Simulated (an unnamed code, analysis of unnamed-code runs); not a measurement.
## V_O (F centre) (0) in a 54-atom cell of MgO (Fm-3m)

Wanted: the geometry of V_O (F centre) at charge 0 in MgO (Fm-3m), and the states that it brings. We take a cell of 54 host atoms with 1 O taken out.

Calculated with the unnamed code; plane-wave PAW DFT, PBEsol; relaxation and single points of a defect supercell.

## 1. The starting structure

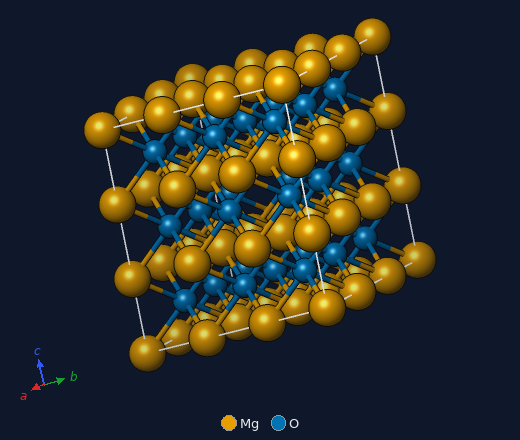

The starting structure, seen slightly off an axis (magnesium orange, oxygen blue). Bonds to atoms that aren't drawn are left out. Some periodic images of atoms are drawn too.

The cell holds 53 atoms: 27 Mg and 26 O. Its edges and angles: a = 8.940 Å, b = 8.940 Å, c = 8.940 Å, α = 60.0°, β = 60.0°, γ = 60.0°. It derives from MgO (space group Fm-3m). Nearest the centre at fractional (0.500, 0.500, 0.500): Mg46 at 2.11 Å, Mg50 at 2.11 Å, Mg34 at 2.11 Å, Mg28 at 2.11 Å, Mg44 at 2.11 Å, Mg32 at 2.11 Å, O29 at 2.98 Å, O12 at 2.98 Å.

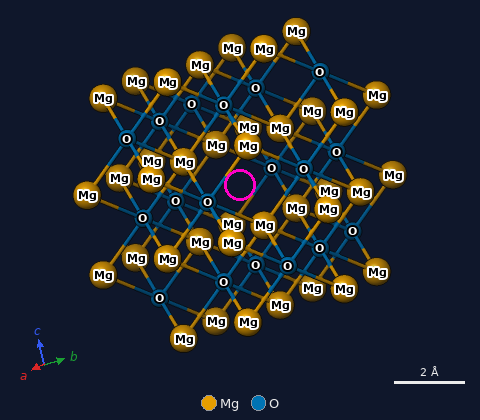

The atoms within 5 Å of the centre. A ring marks the centre wherever it is empty.

Structure file:

```xyz
53
Lattice="0.0000 6.3216 6.3216 6.3216 0.0000 6.3216 6.3216 6.3216 0.0000" Properties=species:S:1:pos:R:3 pbc="T T T"
Mg    0.0000    0.0000    0.0000
O     2.1072    2.1072    2.1072
Mg    2.1072    2.1072    0.0000
O     4.2144    4.2144    2.1072
Mg    4.2144    4.2144    0.0000
O     6.3216    6.3216    2.1072
Mg    2.1072    0.0000    2.1072
O     4.2144    2.1072    4.2144
Mg    4.2144    2.1072    2.1072
O     6.3216    4.2144    4.2144
Mg    6.3216    4.2144    2.1072
O     8.4288    6.3216    4.2144
Mg    4.2144    0.0000    4.2144
O     6.3216    2.1072    6.3216
Mg    6.3216    2.1072    4.2144
O     8.4288    4.2144    6.3216
Mg    8.4288    4.2144    4.2144
O    10.5360    6.3216    6.3216
Mg    0.0000    2.1072    2.1072
O     2.1072    4.2144    4.2144
Mg    2.1072    4.2144    2.1072
O     4.2144    6.3216    4.2144
Mg    4.2144    6.3216    2.1072
O     6.3216    8.4288    4.2144
Mg    2.1072    2.1072    4.2144
O     4.2144    4.2144    6.3216
Mg    4.2144    4.2144    4.2144
Mg    6.3216    6.3216    4.2144
O     8.4288    8.4288    6.3216
Mg    4.2144    2.1072    6.3216
O     6.3216    4.2144    8.4288
Mg    6.3216    4.2144    6.3216
O     8.4288    6.3216    8.4288
Mg    8.4288    6.3216    6.3216
O    10.5360    8.4288    8.4288
Mg    0.0000    4.2144    4.2144
O     2.1072    6.3216    6.3216
Mg    2.1072    6.3216    4.2144
O     4.2144    8.4288    6.3216
Mg    4.2144    8.4288    4.2144
O     6.3216   10.5360    6.3216
Mg    2.1072    4.2144    6.3216
O     4.2144    6.3216    8.4288
Mg    4.2144    6.3216    6.3216
O     6.3216    8.4288    8.4288
Mg    6.3216    8.4288    6.3216
O     8.4288   10.5360    8.4288
Mg    4.2144    4.2144    8.4288
O     6.3216    6.3216   10.5360
Mg    6.3216    6.3216    8.4288
O     8.4288    8.4288   10.5360
Mg    8.4288    8.4288    8.4288
O    10.5360   10.5360   10.5360
```

The host's dielectric constants go in as inputs: 3.25 for the electrons alone, 10.37 with the ions, from a response run on this crystal (DFPT, PBEsol) at that run's own cell.

The cell's shortest repeat is 8.9 Å.

## 2. Geometry, PBEsol

Random displacements of about 0.05 Å break the site symmetry at the start, so that the relaxation can reach a distorted minimum if there is one. Forces are taken at the zone centre alone.

q0.relax_smeared/input.yaml reads:

```yaml
crystal:
  lattice:
    - [0.0, 2.1072019, 2.1072019]
    - [2.1072019, 0.0, 2.1072019]
    - [2.1072019, 2.1072019, 0.0]
  atoms:
    - { symbol: Mg, position: [0.0, 0.0, 0.0] }
    - { symbol: O, position: [0.5, 0.5, 0.5] }
  supercell: [3, 3, 3]
  defects: [{ vacancy: 27 }]
basis:
  ecutwfc: 420
  xc_grid: 2
hamiltonian:
  xc: pbesol
kpoints:
  mp_grid: { grid: [1, 1, 1] }
scf:
  occupations: { method: fermi_dirac, width: 0.01 }
  max_iter: 80
output:
  forces: true
  charged_corrections: { epsilon: 3.25, static_epsilon: 10.37 }
relax:
  f_tol: 0.01
  max_steps: 80
  random_displacement: { amplitude: 0.05, seed: 8 }
checkpoint:
  write: "../q0.relax_smeared.run"
  compress: false
  write_wavefunctions: true
  write_every: 100000
```

The run is started by

```
$ dft run input.yaml --threads 4 --pin off --max-ram 7536MiB --backend cpu --events-out ev --progress --plain --runs-dir out
```

Numbers of over 12 decimals in the logs are rounded to 6 here.

Log:

```text
[... repeated set-up lines and file paths are left out, and long positions are rounded to six places ...]
Engine: dft, x86_64-unknown-linux-gnu
Pseudopotentials: kind: paw
Pseudopotential: Mg, paw, valence charge 10, recommended cutoff 420 eV (normal), Mg.paw
Pseudopotential: O, paw, valence charge 6, recommended cutoff 420 eV (normal), O.paw
Functional definition: PBEsol
  exchange = pbesol_x
  correlation = pbesol_c
Crystal: 53 atoms, lattice volume = 505.257 Å³
Basis set: ecut = 420 eV, 9841 PW (Γ), exchange–correlation on 120×120×120 points (8 copies of the dense FFT grid, shifted against one another)
Bands: 266, of which v1, the nominal top of the filled ones, is band 213 counted from 1 (212 counted from 0)
Symmetry: 1 space group operations
k-points: 1
Non-local potential: Mg, projectors of the file, l = 0: 3, l = 1: 2, l = 2: 1
Non-local potential: O, projectors of the file, l = 0: 2, l = 1: 2, l = 2: 1
PAW form: soft (Blöchl's): semilocal exchange-correlation on the pseudo side does not see the compensation charge
PAW frozen core: Mg, regenerated for the run's functional, and the local potential with it (the file was generated under x = pbe(κ = 0.804, μ = 0.219515), c = pbe(β = 0.066725))
PAW frozen core: O, regenerated for the run's functional, and the local potential with it (the file was generated under x = pbe(κ = 0.804, μ = 0.219515), c = pbe(β = 0.066725))
PAW one-centre angular grid: Mg, 110 points (default); XC on 64 Gauss nodes
PAW one-centre angular grid: O, 110 points (default); XC on 64 Gauss nodes
Initial density: superposition of atomic densities (neutral atoms: chi_scale 0, normalization atom), corrected by the library's trained network
Initial wavefunctions: pseudopotential atomic-orbital guess
Functional: x = pbesol(κ = 0.804, μ = 0.123457), c = pbesol(β = 0.046)
SCF iter   1: F=—  HF=-66281.196064 eV  |F-HF|=—  |Δ(HF+E_count)|=         —  Δρ=1.10e-2  dr2=4.49e-1  ethr=1.77e-3  ⟨swp⟩=6.0  Hψ=1142  notcnv=0
preconditioner: auto → Resta (q_TF=auto, 2.652 Å⁻¹)  ε∞=3.4  [insulator: Δε(μ)=3.265 eV  Ē_g=15.374 eV  σ=0.010 eV  W_gap=1.00  n_scr=168 (ndim 8)  ℏωp=23.9 eV  f_vac=0.000  D(μ)=0.00/eV (n_scr^D=0)  ε∞_Penn≈3.4]
SCF iter   2: F=—  HF=-66281.066975 eV  |F-HF|=—  |Δ(HF+E_count)|=   1.29e-1  Δρ=3.38e-3  dr2=5.18e-2  ethr=1.05e-4  ⟨swp⟩=2.0  Hψ=351  notcnv=0  defer=49
SCF iter   3: F=—  HF=-66281.054137 eV  |F-HF|=—  |Δ(HF+E_count)|=   1.28e-2  Δρ=7.23e-4  dr2=1.73e-3  ethr=1.22e-5  ⟨swp⟩=2.0  Hψ=325  notcnv=0  defer=49
SCF iter   4: F=—  HF=-66281.053202 eV  |F-HF|=—  |Δ(HF+E_count)|=   9.35e-4  Δρ=2.02e-4  dr2=1.77e-4  ethr=4.07e-7  ⟨swp⟩=2.0  Hψ=279  notcnv=0  defer=49
SCF iter   5: F=—  HF=-66281.053147 eV  |F-HF|=—  |Δ(HF+E_count)|=   5.54e-5  Δρ=5.03e-5  dr2=1.34e-5  ethr=4.15e-8  ⟨swp⟩=2.0  Hψ=403  notcnv=0  defer=49
SCF iter   6: F=-66281.053144 eV  HF=-66281.053145 eV  |F-HF|=1.22e-6  |Δ(HF+E_count)|=   1.71e-6  Δρ=1.92e-5  dr2=1.62e-6  ethr=5.87e-10  ⟨swp⟩=4.0  Hψ=882  notcnv=0
SCF 1 converged in 6 iterations: F = -66281.053144 eV  dr2 = 1.62e-6
  greatest PAW one-centre occupation: 1.000 electrons in one spin orbital (limit 2), on the Mg atom at site 41 (counted from 0), in its partial waves of l = 0
relax step   1: F+E_penalty+E_count = -66281.05314361 eV  Δ(F+E_penalty+E_count) = +0.000e0 eV  max|allowed force component| = 7.553e-1 eV/Å  Δτ_max = 0.0000 Å  (6 SCF iters, dr2 threshold 2.50e-6 eV, accepted)
[... the SCF cycles and remarks between the steps are left out from here to the last step ...]
relax step   2: F+E_penalty+E_count = -66281.57481372 eV  Δ(F+E_penalty+E_count) = -5.217e-1 eV  max|allowed force component| = 5.342e-1 eV/Å  Δτ_max = 0.0572 Å  (6 SCF iters, dr2 threshold 3.57e-5 eV, accepted)
relax step   3: F+E_penalty+E_count = -66281.83640691 eV  Δ(F+E_penalty+E_count) = -2.616e-1 eV  max|allowed force component| = 3.060e-2 eV/Å  Δτ_max = 0.0485 Å  (5 SCF iters, dr2 threshold 1.78e-5 eV, accepted)
SCF iter   1: F=—  HF=-66281.838223 eV  |F-HF|=—  |Δ(HF+E_count)|=         —  Δρ=3.67e-4  dr2=4.12e-4  ethr=1.41e-6  ⟨swp⟩=6.0  Hψ=615  notcnv=0  defer=49
SCF iter   2: F=—  HF=-66281.838140 eV  |F-HF|=—  |Δ(HF+E_count)|=   8.27e-5  Δρ=1.97e-4  dr2=1.23e-4  ethr=9.67e-8  ⟨swp⟩=1.0  Hψ=306  notcnv=0  defer=49
SCF iter   3: F=—  HF=-66281.838124 eV  |F-HF|=—  |Δ(HF+E_count)|=   1.58e-5  Δρ=7.11e-5  dr2=1.91e-5  ethr=2.88e-8  ⟨swp⟩=2.0  Hψ=403  notcnv=0  defer=49
SCF iter   4: F=—  HF=-66281.837122 eV  |F-HF|=—  |Δ(HF+E_count)|=   1.00e-3  Δρ=1.30e-5  dr2=5.10e-7  ethr=4.49e-9  ⟨swp⟩=2.0  Hψ=322  notcnv=0  defer=49
SCF iter   5: F=-66281.837122 eV  HF=-66281.837122 eV  |F-HF|=6.02e-8  |Δ(HF+E_count)|=   1.42e-7  Δρ=4.86e-6  dr2=8.34e-8  ethr=2.35e-11  ⟨swp⟩=4.0  Hψ=882  notcnv=0
SCF 4 converged in 5 iterations: F = -66281.837122 eV  dr2 = 8.34e-8
relax step   4: F+E_penalty+E_count = -66281.83712161 eV  Δ(F+E_penalty+E_count) = -7.147e-4 eV  max|allowed force component| = 7.289e-4 eV/Å  Δτ_max = 0.0040 Å  (5 SCF iters, accepted)
NSCF: frozen V_eff on 1 k-points
the band table was solved once a step of the walk had ended and its energy, with any forces and stress, was formed, with the checks that follow a solve (996 applications of the Hamiltonian). They found nothing against the state; [...]
SCF converged after 5 iterations
Free energy (F): -66281.837122 eV
Harris-Foulkes:  -66281.837122 eV  (|F-HF|=6.02e-8)
Internal energy: -66281.837122 eV  (E = F + TS)
E sigma→0 (E₀):  -66281.837122 eV
Fermi energy:    11.486133 eV
--- Per-component energies (eV) ---
  E_band       = -7956.834755
  E_kinetic    = 6713.292170
  E_local      = -43614.065670  (includes V_loc(G=0)·N_el)
  E_nonlocal   = 3834.521141
  E_hartree    = 15125.300278
  E_xc         = -2731.019795
  E_vxc        = -3519.217244  (∫ρ·V_xc dr)
  E_paw        = -11543.255391  (= ΣΔE_a)
  E_vpaw       = -1622.041634  (= ΣTr[D̂ρ^β])
  E_aug_tail   = 0.065586  (compensation charges beyond the density's cutoff)
  E_ewald      = -34069.182207
  E_core_change = 2.506767  (= ΣΔE_core)
  E_smearing   = -0.000000  (= −TS)
  E_closure    = 0.000000  (closes the sum)
  Σ components = -66281.837122   (vs F -66281.837122, Δ=0.00e0)
--- Forces (eV/Å), atoms counted from 1 ---
  atom   1  Mg    -0.00033313     0.00029035    -0.00025989
  atom   2  O     -0.00018324    -0.00022344    -0.00006374
  [... 9 atoms left out ...]
  atom  12  O     -0.00028150     0.00000874     0.00032201
  [... 3 atoms left out ...]
  atom  16  O      0.00002764    -0.00012946     0.00035525
  [... 11 atoms left out ...]
  atom  28  Mg    -0.00000890    -0.00009151    -0.00039451
  atom  29  O      0.00026549     0.00012061    -0.00003390
  [... 1 atom left out ...]
  atom  31  O      0.00009770     0.00017761    -0.00028772
  atom  32  Mg     0.00040473    -0.00044388    -0.00002734
  [... 1 atom left out ...]
  atom  34  Mg     0.00014042     0.00012929    -0.00073075
  [... 9 atoms left out ...]
  atom  44  Mg    -0.00016264     0.00040708    -0.00001659
  [... 1 atom left out ...]
  atom  46  Mg    -0.00010901    -0.00037609    -0.00015595
  [... 3 atoms left out ...]
  atom  50  Mg    -0.00008556     0.00020223    -0.00001908
  [... 3 atoms left out ...]
  max |Σ_I F_I| component: 9.75e-5 eV/Å
--- Band table (eV) ---
  k-point 0: bands = ["-64.0624", "-64.0598", "-64.0598", "-64.0597", [... 258 left out ...] "20.1182", "20.1182", "20.1182", "20.1950"]
--- Relaxed structure (4 steps of the walk, 4 accepted, 0 SCFs on fresh bases) ---
  F+E_penalty+E_count = -66281.83712161 eV   max|allowed force component| = 7.289e-4 eV/Å
  atoms:
    - { symbol: Mg, position: [0.000441, -0.000761, 0.000148] }
    - { symbol: O, position: [0.167021, 0.165810, 0.166733] }
    [... 9 atoms left out ...]
    - { symbol: O, position: [0.166590, 0.499231, 0.834005] }
    [... 3 atoms left out ...]
    - { symbol: O, position: [0.166595, 0.833078, 0.500152] }
    [... 11 atoms left out ...]
    - { symbol: Mg, position: [0.331851, 0.330639, 0.668747] }
    - { symbol: O, position: [0.500446, 0.499234, 0.833996] }
    [... 1 atom left out ...]
    - { symbol: O, position: [0.500445, 0.833087, 0.166297] }
    - { symbol: Mg, position: [0.331855, 0.667821, 0.331553] }
    [... 1 atom left out ...]
    - { symbol: Mg, position: [0.331857, 0.667836, 0.668738] }
    [... 9 atoms left out ...]
    - { symbol: Mg, position: [0.669037, 0.330641, 0.331553] }
    [... 1 atom left out ...]
    - { symbol: Mg, position: [0.669046, 0.330635, 0.668750] }
    [... 3 atoms left out ...]
    - { symbol: Mg, position: [0.669041, 0.667833, 0.331552] }
    [... 3 atoms left out ...]
```

The job ended after 11 s (4 threads of Intel Xeon Platinum 8488C (Sapphire Rapids), shared host; peak memory 0.79 GiB).

Step by step:

| step | energy less that of the first step (eV) | largest force component (eV/Å) |
| --- | --- | --- |
| 1 | 0.0000 | 0.7553 |
| 2 | -0.5217 | 0.5342 |
| 3 | -0.7833 | 0.0306 |
| 4 | -0.7840 | 0.0007 |

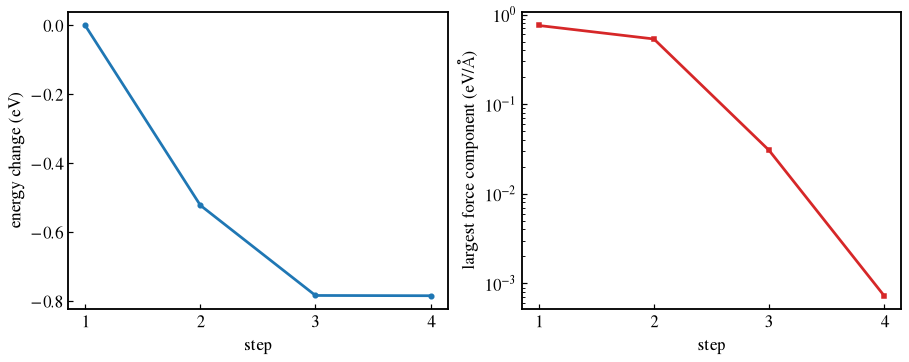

Energy and largest force along the relaxation.

The atoms that moved most (Å, from the sites as typed, ahead of the random displacement, the mean shift of all atoms taken out):

```csv
atom,dx,dy,dz,length
Mg46,0.000,0.024,0.000,0.024
Mg50,0.000,0.000,0.024,0.024
Mg34,0.024,0.000,0.000,0.024
Mg44,-0.024,0.000,0.000,0.024
Mg28,0.000,0.000,-0.024,0.024
Mg32,0.000,-0.024,0.000,0.024
```

The largest force component ends at 0.0007 eV/Å, within the tolerance of 0.01 eV/Å. The energy fell by 0.78 eV, counted from the randomly displaced start.

The atoms nearest to the centre after the run:

| atom | distance (Å) |
| --- | --- |
| Mg34 | 2.128 |
| Mg32 | 2.128 |
| Mg50 | 2.130 |
| Mg28 | 2.134 |
| Mg46 | 2.135 |
| Mg44 | 2.135 |
| O16 | 2.979 |
| O33 | 2.981 |
| O31 | 2.981 |
| O12 | 2.983 |
| O10 | 2.984 |
| O29 | 2.985 |
| O26 | 2.985 |
| O45 | 2.986 |
| O43 | 2.986 |
| O24 | 2.989 |

(Continued in part 2 of 2.)

[Logs are printed without paths, hosts, clocks, repeated set-up lines and the standing remarks that a program may print on its own settings, such as how far it seeks lower states.]

[Hosts, paths, dates, database ids (printed as entryN), source tags and the programs' standing remarks are cut or masked in the printed files.]

[A defect's name tells the site on which it was built; relaxed atoms can leave that site.]

[For some hosts the program warned that the k-mesh of the response run may be too coarse for force constants and the static dielectric constant; such warnings are not shown here.]
